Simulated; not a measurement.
# Image charges in a defect calculation: F_i in LiNbF₆

An F interstitial, placed in a void with 5 neighbours (F_i) in LiNbF₆ (R3̄), in a supercell of 64 atoms. The total energies were computed with PBEsol. The same total energies are turned into formation energies twice: with the image charges screened by the host's static dielectric constant, and with no image correction.

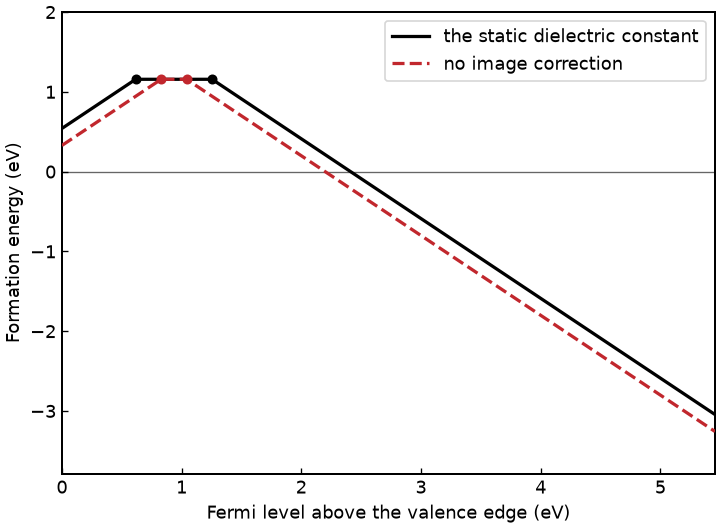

| charge state | static dielectric constant (eV) | no image correction (eV) | difference (eV) |
| --- | --- | --- | --- |
| +1 | 0.54 | 0.33 | −0.21 |
| 0 | 1.16 | 1.16 | 0.00 |
| −1 | 2.41 | 2.20 | −0.21 |

A very large dielectric constant was given, which removes the image correction; the state +1 shifts down by 0.21 eV, while the neutral one stays. ε(+1/0) moves from 0.62 to 0.83 eV above the valence edge. Energies are for the Fermi level at the valence edge, with pure elements as references.

Wall times in the study that this comes from, which may hold more runs than are used here, all on 4 threads of Arm Neoverse V2, shared host:

| run | level | formula | atoms | charge | k-mesh | cutoff | runs | wall time |
| --- | --- | --- | --- | --- | --- | --- | --- | --- |
| relaxation of atoms | PBEsol | Li8Nb8F49 | 65 | -1 | 1×1×1 | 420 eV | 1 | 2.9 min |
| relaxation of atoms | PBEsol, spin-polarised | Li8Nb8F49 | 65 | 0 | 1×1×1 | 420 eV | 1 | 5.1 min |
| relaxation of atoms | PBEsol | Li8Nb8F49 | 65 | +1 | 1×1×1 | 420 eV | 1 | 4.5 min |
| relaxation of atoms | PBEsol, spin-polarised | Li8Nb8F49 | 65 | -1 | 1×1×1 | 420 eV | 1 | 13 min |
| relaxation of atoms | PBEsol | LiNbF6 | 64 | 0 | 1×1×1 | 420 eV | 1 | 13 s |
| SCF and bands | PBEsol | LiNbF6 | 8 | 0 | 6×6×6 | 420 eV | 2 | 7.3 to 7.9 s each |
| SCF, from a saved state | PBEsol | Li8Nb8F49 | 65 | -1 | 2×2×2 | 420 eV | 1 | 73 s |
| SCF, from a saved state | PBEsol, spin-polarised | Li8Nb8F49 | 65 | 0 | 2×2×2 | 420 eV | 3 | 3.7 to 4.6 min each |
| SCF and fields at the nuclei, from a saved state | PBEsol, spin-polarised | Li8Nb8F49 | 65 | 0 | 2×2×2 | 420 eV | 1 | 2.2 min |
| SCF, from a saved state | PBEsol | Li8Nb8F49 | 65 | +1 | 2×2×2 | 420 eV | 1 | 76 s |
| SCF and fields at the nuclei, from a saved state | PBEsol, spin-polarised | Li8Nb8F49 | 65 | -1 | 2×2×2 | 420 eV | 1 | 6.7 min |
| SCF | PBEsol | LiNbF6 | 64 | 0 | 2×2×2 | 420 eV | 1 | 17 s |
| place-levels (post-processing) | PBEsol | Li8Nb8F49 | 65 | 0 | – | – | 1 | 0.45 s |
| place-levels (post-processing) (altered settings) | PBEsol | Li8Nb8F49 | 65 | 0 | – | – | 1 | 0.47 s |

Each time is that of one step. Some steps read the files of earlier runs, which need not all be listed here.
